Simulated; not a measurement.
# How the field shapes the ³⁵Cl line of CaClF

CaClF (space group P4/nmm, No. 129). The field gradients at the nuclei come from a PBEsol calculation by the program. ³⁵Cl has spin 3/2. Drawn is its central transition under fast spinning, to second order in the quadrupolar coupling, with 6.9 ppm of broadening; dotted lines mark the isotropic shift.

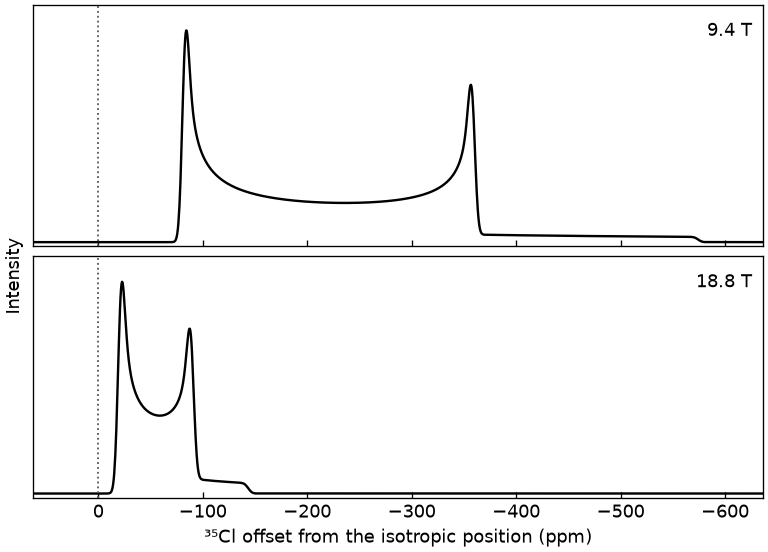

```
site                 neighbours  atoms in the computed cell  C_Q (MHz)     η
  Cl  five Ca at 2.97 to 3.08 Å                           2       3.76  0.00
```

One site gives one such line: its steps and horns come from crystallites in all orientations, not from several sites. The second-order effect pulls the line to the right of its isotropic position, the centre of gravity of Cl by 229.7 ppm at 9.4 T and by 57.4 ppm at 18.8 T. In ppm it falls with the square of the field, so the width shrinks by the same factor, 4.0.

Run time: 1.7 s on 4 threads of Arm Neoverse V1, shared host (SCF and fields at the nuclei, PBEsol, CaClF, 6 atoms, k-mesh 5×5×3, cutoff 420 eV).
